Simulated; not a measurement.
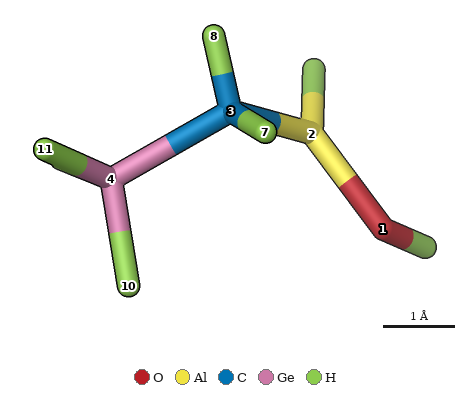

The starting structure (stick view, seen at a tilt; atoms are numbered from 1 in the order of the input). Sticks mark near contacts.

# Run report: CH₇AlGeO, molecular dynamics (part 1 of 2)

System: CH₇AlGeO.
Method: RKS PBE-d4/6-31G*.

The geometry comes from this level: PBE0-D4/def2-TZVP. Figures and captions count atoms from 1; the log counts them from 0 in places.

## Input
```yaml
crystal:
  periodic: [false, false, false]
  atoms:
    - {symbol: O, position_ang: [0.452947, 2.303777, -1.036035]}
    - {symbol: Al, position_ang: [0.170165, 1.456052, 0.408177]}
    - {symbol: C, position_ang: [0.732459, -0.395573, 0.452540]}
    - {symbol: Ge, position_ang: [-0.598562, -1.644784, -0.253670]}
    - {symbol: H, position_ang: [0.194363, 3.214210, -1.167040]}
    - {symbol: H, position_ang: [-0.549330, 2.190759, 1.616074]}
    - {symbol: H, position_ang: [1.643489, -0.531323, -0.138269]}
    - {symbol: H, position_ang: [0.946471, -0.701327, 1.481548]}
    - {symbol: H, position_ang: [-1.952085, -1.437516, 0.457690]}
    - {symbol: H, position_ang: [-0.808278, -1.403454, -1.759180]}
    - {symbol: H, position_ang: [-0.166239, -3.107921, -0.041137]}
basis:
  gaussian: {orbitals: "6-31G*"}
hamiltonian: {xc: {name: PBE}, dispersion: d4}
md: {timestep: 1 fs, n_steps: 20, ensemble: nve, temperature: 500, initial_velocities: maxwell_boltzmann, seed: 290}
```

Launch command:
```bash
dft run in.yaml --threads 4 --pin off --events-out ev --progress --plain --max-ram 10444MiB
```

## Log
```
Functional definition: PBE
  name "PBE"
  cite "Perdew, Burke & Ernzerhof, Phys. Rev. Lett. 77, 3865 (1996) doi:10.1103/PhysRevLett.77.3865"
  parent pbe
  parameter kappa = 0.804
  parameter beta = 0.06672455060314922
  exchange = pbe_x(kappa = kappa, mu = beta*pi^2/3)
  correlation = pbe_c(beta = beta)
1185 factors; their error is unknown
mean field evaluation 1: about -66276.5536 eV, gradient 8.2e1 eV
mean field evaluation 2: about -66208.2866 eV, gradient 1.8e2 eV
mean field evaluation 4: about -66289.1269 eV, gradient 1.8e1 eV
mean field evaluation 8: about -66289.8558 eV, gradient 8.7e-2 eV
mean field evaluation 16: about -66289.8189 eV, gradient 1.4e-5 eV
mean field -66289.81893796 eV, -2436.1059131169 hartree, gradient 1.4e-5 eV, S^2 0.000000; 0 other end points of the search recorded, 0 dependent functions left out
the calculation of the forces begins
reference -66289.81899168 eV, -2436.1059150912 hartree; 33, 33 occupied and 65, 65 virtual orbitals, 1185 factors
md step     0: t =     0.00 fs  T =   500.0 K  F+E_penalty+E_count = -66290.02767580 eV  E_kin = 0.581670 eV  conserved = -66289.44600581 eV  (27 SCF iters)
these checks for a lower state are left out or cut short: starts, cluster_reference, orbital_swaps, neighbouring_geometries, increment
1185 factors; their error is unknown
mean field -66289.77526947 eV, -2436.1043083295 hartree, gradient 9.5e-6 eV, S^2 0.000000; 0 other end points of the search recorded, 0 dependent functions left out
[... from here on the field's lines of each further geometry are left out, up to the last ...]
md step     1: t =     1.00 fs  T =   465.5 K  F+E_penalty+E_count = -66289.98426963 eV  E_kin = 0.541521 eV  conserved = -66289.44274900 eV  (29 SCF iters, 3 dispersion substeps)
md step     2: t =     2.00 fs  T =   427.4 K  F+E_penalty+E_count = -66289.93824810 eV  E_kin = 0.497164 eV  conserved = -66289.44108396 eV  (29 SCF iters, 3 dispersion substeps)
md step     3: t =     3.00 fs  T =   406.6 K  F+E_penalty+E_count = -66289.91499893 eV  E_kin = 0.473054 eV  conserved = -66289.44194508 eV  (29 SCF iters, 3 dispersion substeps)
md step     4: t =     4.00 fs  T =   395.3 K  F+E_penalty+E_count = -66289.90304493 eV  E_kin = 0.459913 eV  conserved = -66289.44313149 eV  (29 SCF iters, 3 dispersion substeps)
md step     5: t =     5.00 fs  T =   379.4 K  F+E_penalty+E_count = -66289.88465478 eV  E_kin = 0.441323 eV  conserved = -66289.44333222 eV  (28 SCF iters, 3 dispersion substeps)
md step     6: t =     6.00 fs  T =   354.9 K  F+E_penalty+E_count = -66289.85585175 eV  E_kin = 0.412845 eV  conserved = -66289.44300686 eV  (29 SCF iters, 3 dispersion substeps)
md step     7: t =     7.00 fs  T =   324.7 K  F+E_penalty+E_count = -66289.82059313 eV  E_kin = 0.377725 eV  conserved = -66289.44286858 eV  (29 SCF iters, 3 dispersion substeps)
md step     8: t =     8.00 fs  T =   290.8 K  F+E_penalty+E_count = -66289.78091668 eV  E_kin = 0.338286 eV  conserved = -66289.44263111 eV  (29 SCF iters, 3 dispersion substeps)
md step     9: t =     9.00 fs  T =   256.8 K  F+E_penalty+E_count = -66289.74074179 eV  E_kin = 0.298775 eV  conserved = -66289.44196635 eV  (29 SCF iters, 3 dispersion substeps)
md step    10: t =    10.00 fs  T =   229.4 K  F+E_penalty+E_count = -66289.70892954 eV  E_kin = 0.266870 eV  conserved = -66289.44205985 eV  (29 SCF iters, 3 dispersion substeps)
md step    11: t =    11.00 fs  T =   207.8 K  F+E_penalty+E_count = -66289.68434695 eV  E_kin = 0.241694 eV  conserved = -66289.44265308 eV  (29 SCF iters, 3 dispersion substeps)
md step    12: t =    12.00 fs  T =   188.8 K  F+E_penalty+E_count = -66289.66110744 eV  E_kin = 0.219647 eV  conserved = -66289.44146057 eV  (29 SCF iters, 3 dispersion substeps)
md step    13: t =    13.00 fs  T =   186.2 K  F+E_penalty+E_count = -66289.65649899 eV  E_kin = 0.216572 eV  conserved = -66289.43992658 eV  (29 SCF iters, 3 dispersion substeps)
md step    14: t =    14.00 fs  T =   214.9 K  F+E_penalty+E_count = -66289.69109261 eV  E_kin = 0.250030 eV  conserved = -66289.44106213 eV  (29 SCF iters, 3 dispersion substeps)
md step    15: t =    15.00 fs  T =   261.6 K  F+E_penalty+E_count = -66289.74821935 eV  E_kin = 0.304371 eV  conserved = -66289.44384881 eV  (28 SCF iters, 3 dispersion substeps)
md step    16: t =    16.00 fs  T =   293.4 K  F+E_penalty+E_count = -66289.78671206 eV  E_kin = 0.341308 eV  conserved = -66289.44540400 eV  (29 SCF iters, 3 dispersion substeps)
md step    17: t =    17.00 fs  T =   291.3 K  F+E_penalty+E_count = -66289.78330830 eV  E_kin = 0.338894 eV  conserved = -66289.44441453 eV  (29 SCF iters, 3 dispersion substeps)
md step    18: t =    18.00 fs  T =   268.4 K  F+E_penalty+E_count = -66289.75399750 eV  E_kin = 0.312194 eV  conserved = -66289.44180396 eV  (28 SCF iters, 3 dispersion substeps)
md step    19: t =    19.00 fs  T =   255.8 K  F+E_penalty+E_count = -66289.73818798 eV  E_kin = 0.297527 eV  conserved = -66289.44066116 eV  (30 SCF iters, 3 dispersion substeps)
the calculation of the forces begins
reference -66289.54347053 eV, -2436.0957898755 hartree; 33, 33 occupied and 65, 65 virtual orbitals, 1185 factors
1185 factors; their error is unknown
mean field evaluation 192: about -66289.5434 eV, gradient 1.4e-3 eV
mean field -66289.54341694 eV, -2436.0957879061 hartree, gradient 1.2e-5 eV, S^2 0.000000; 1 other end points of the search recorded, 0 dependent functions left out
the calculation of the forces begins
reference -66289.54347053 eV, -2436.0957898755 hartree; 33, 33 occupied and 65, 65 virtual orbitals, 1185 factors
md step    20: t =    20.00 fs  T =   267.4 K  F+E_penalty+E_count = -66289.75325808 eV  E_kin = 0.311055 eV  conserved = -66289.44220304 eV  (28 SCF iters, 3 dispersion substeps)
```

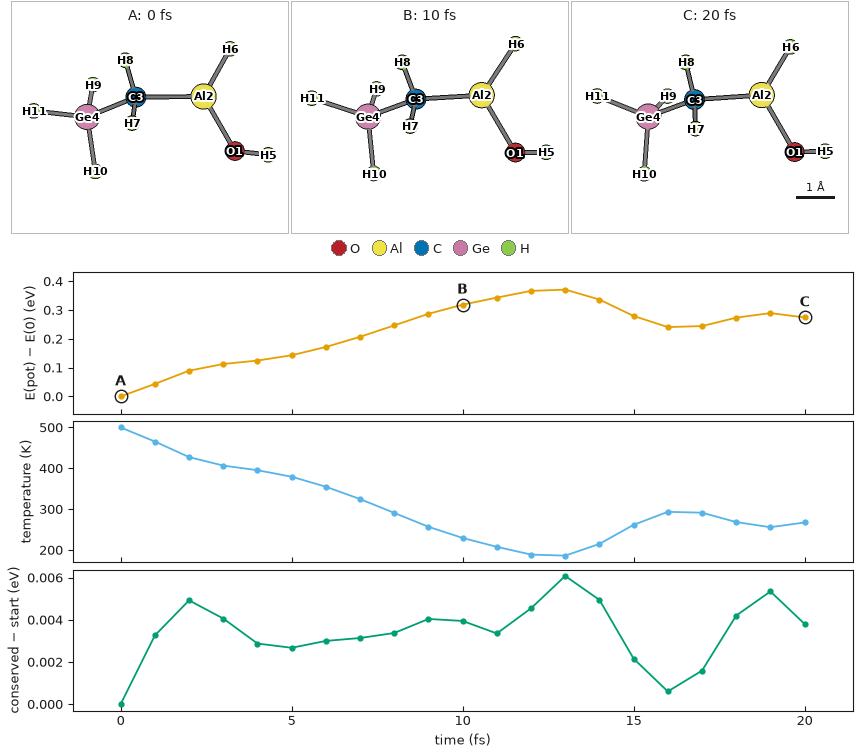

Frames of the molecular dynamics (ball-and-stick, seen at a tilt) above the curves, on which the letters mark them. The trajectory kept here has 21 frames over 20 fs. The temperature starts at 500 K, ranges from 186 to 500 K and averages 242 K over the second half. The potential energy ends 0.274 eV above its first value. The conserved quantity stays within 0.0061 eV. After an unweighted best fit of the last frame on the first, the root-mean-square displacement is 0.27 Å, and H9 has moved furthest (0.48 Å).

```
Total energy: -66289.75331167 eV, -2436.1035013954 hartree
Atom 0 at     0.491789     2.296172    -1.058261 Å, force    -0.447739    -0.899885     0.899500 eV/Å
Atom 1 at     0.093460     1.404117     0.435923 Å, force     1.404774    -0.235450    -1.754480 eV/Å
Atom 2 at     0.770098    -0.436751     0.369717 Å, force     1.262742     0.791526     0.643498 eV/Å
Atom 3 at    -0.587562    -1.619427    -0.244806 Å, force    -1.138816     0.186560    -0.541552 eV/Å
Atom 4 at     0.021126     3.138568    -1.078724 Å, force    -0.121404     0.666474    -0.174211 eV/Å
Atom 5 at    -0.208913     2.171325     1.717666 Å, force    -0.596948     0.581648     0.931595 eV/Å
Atom 6 at     1.659551    -0.440301    -0.323420 Å, force    -0.581837    -0.118093     0.477731 eV/Å
Atom 7 at     1.107663    -0.701779     1.413409 Å, force    -0.194592     0.003023    -0.715800 eV/Å
Atom 8 at    -2.028232    -1.045460     0.161672 Å, force     0.429453    -0.228773    -0.092101 eV/Å
Atom 9 at    -0.583371    -1.709644    -1.795728 Å, force    -0.006984     0.034422    -0.003151 eV/Å
Atom 10 at    -0.463820    -3.014819     0.313111 Å, force    -0.008649    -0.781453     0.328971 eV/Å
Dipole moment:    -0.111562     0.153490     0.184908 e Å
```

## Trajectory as extended XYZ (Å, eV, eV/Å), 21 frames, from step=0 to step=20
```
11
Properties=species:S:1:pos:R:3:forces:R:3 step=0 time_fs=0.0 energy=-66290.02768 temperature=500.0
O     0.4529    2.3038   -1.0360    0.4209  -0.4417  -0.6098
Al    0.1702    1.4561    0.4082   -0.1737  -0.2342   0.4205
C     0.7325   -0.3956    0.4525   -0.0190   0.0355  -0.0313
Ge   -0.5986   -1.6448   -0.2537   -0.0017   0.0951   0.0330
H     0.1944    3.2142   -1.1670   -0.2541   0.8049  -0.0610
H    -0.5493    2.1908    1.6161   -0.1241   0.1230   0.2229
H     1.6435   -0.5313   -0.1383    0.2800  -0.0616  -0.1840
H     0.9465   -0.7013    1.4815    0.0621  -0.1058   0.3154
H    -1.9521   -1.4375    0.4577   -0.2151   0.0120   0.1026
H    -0.8083   -1.4035   -1.7592   -0.0386   0.0287  -0.2369
H    -0.1662   -3.1079   -0.0411    0.0635  -0.2559   0.0287
11
Properties=species:S:1:pos:R:3:forces:R:3 step=1 time_fs=1.0 energy=-66289.98427 temperature=465.5
O     0.4569    2.3055   -1.0399    0.4450  -0.9036  -0.3210
Al    0.1644    1.4504    0.4122    0.1292  -0.1945  -0.1876
C     0.7317   -0.3941    0.4451   -0.5393   0.1129  -0.0979
Ge   -0.5966   -1.6431   -0.2530   -0.4028   0.3491   0.0575
H     0.1794    3.2056   -1.1636   -0.3535   1.1112  -0.0984
H    -0.5044    2.1892    1.6050   -0.3410   0.3170   0.5685
H     1.6252   -0.5409   -0.1388    0.7677  -0.0896  -0.5189
H     0.9381   -0.7125    1.4565    0.1738  -0.2028   0.8105
H    -1.9695   -1.4319    0.4538   -0.0169   0.0328  -0.0138
H    -0.7936   -1.4028   -1.7601   -0.0492  -0.0084  -0.2432
H    -0.2056   -3.0952   -0.0087    0.1870  -0.5241   0.0442
11
Properties=species:S:1:pos:R:3:forces:R:3 step=2 time_fs=2.0 energy=-66289.93825 temperature=427.4
O     0.4610    2.3066   -1.0440    0.2758  -0.7085  -0.1545
Al    0.1587    1.4446    0.4161    0.3786  -0.1267  -0.7165
C     0.7305   -0.3926    0.4376   -0.7547   0.0842  -0.0666
Ge   -0.5947   -1.6414   -0.2523   -0.7611   0.5051   0.0409
H     0.1610    3.2077   -1.1612   -0.2558   0.7667  -0.0371
H    -0.4627    2.1908    1.5993   -0.5065   0.4820   0.8598
H     1.6142   -0.5513   -0.1442    0.9997  -0.0861  -0.6801
H     0.9313   -0.7255    1.4392    0.2360  -0.2256   1.0331
H    -1.9871   -1.4260    0.4497    0.1701   0.0534  -0.1201
H    -0.7795   -1.4022   -1.7633   -0.0545  -0.0525  -0.2106
H    -0.2431   -3.0874    0.0241    0.2723  -0.6920   0.0517
11
Properties=species:S:1:pos:R:3:forces:R:3 step=3 time_fs=3.0 energy=-66289.91500 temperature=406.6
O     0.4654    2.3074   -1.0482   -0.0420  -0.1146  -0.0580
Al    0.1532    1.4388    0.4198    0.5396   0.0181  -1.0877
C     0.7287   -0.3910    0.4300   -0.5293  -0.1225   0.0737
Ge   -0.5930   -1.6396   -0.2516   -1.0479   0.5102  -0.0042
H     0.1402    3.2171   -1.1591   -0.0056   0.0333   0.0717
H    -0.4258    2.1969    1.6019   -0.5863   0.5663   1.0171
H     1.6129   -0.5626   -0.1562    0.8557  -0.0208  -0.5805
H     0.9269   -0.7407    1.4318    0.2333  -0.1310   0.8831
H    -2.0030   -1.4195    0.4445    0.3229   0.0750  -0.2043
H    -0.7658   -1.4021   -1.7685   -0.0551  -0.1011  -0.1466
H    -0.2781   -3.0863    0.0574    0.3149  -0.7129   0.0359
11
Properties=species:S:1:pos:R:3:forces:R:3 step=4 time_fs=4.0 energy=-66289.90304 temperature=395.3
O     0.4697    2.3080   -1.0524   -0.3725   0.4367   0.0441
Al    0.1478    1.4330    0.4231    0.6043   0.2689  -1.2571
C     0.7265   -0.3895    0.4225    0.0327  -0.4782   0.2833
Ge   -0.5913   -1.6378   -0.2509   -1.2553   0.3560  -0.0597
H     0.1194    3.2268   -1.1563    0.2586  -0.6444   0.1592
H    -0.3946    2.2085    1.6141   -0.5705   0.5343   0.9888
H     1.6197   -0.5741   -0.1738    0.4215   0.1005  -0.2745
H     0.9246   -0.7572    1.4328    0.1828   0.0607   0.4526
H    -2.0158   -1.4124    0.4374    0.4284   0.0979  -0.2605
H    -0.7527   -1.4030   -1.7751   -0.0526  -0.1503  -0.0635
H    -0.3100   -3.0920    0.0910    0.3227  -0.5822  -0.0127
11
Properties=species:S:1:pos:R:3:forces:R:3 step=5 time_fs=5.0 energy=-66289.88466 temperature=379.4
O     0.4738    2.3090   -1.0566   -0.6065   0.6747   0.1918
Al    0.1426    1.4272    0.4260    0.5970   0.6130  -1.2387
C     0.7243   -0.3884    0.4152    0.6842  -0.8715   0.5027
Ge   -0.5898   -1.6359   -0.2503   -1.3892   0.0801  -0.1131
H     0.1010    3.2303   -1.1519    0.4246  -0.9927   0.1906
H    -0.3688    2.2251    1.6359   -0.4805   0.3882   0.7824
H     1.6305   -0.5846   -0.1939   -0.0920   0.2400   0.0939
H     0.9241   -0.7731    1.4381    0.1185   0.2813  -0.0560
H    -2.0246   -1.4043    0.4277    0.4809   0.1219  -0.2868
H    -0.7401   -1.4053   -1.7823   -0.0483  -0.1960   0.0247
H    -0.3388   -3.1033    0.1246    0.3113  -0.3391  -0.0915
```

The run behind this (11 atoms in its input) took 21 s of wall time on 4 threads of Arm Neoverse V2. The host was shared, so the time is rough. The program was a development build.
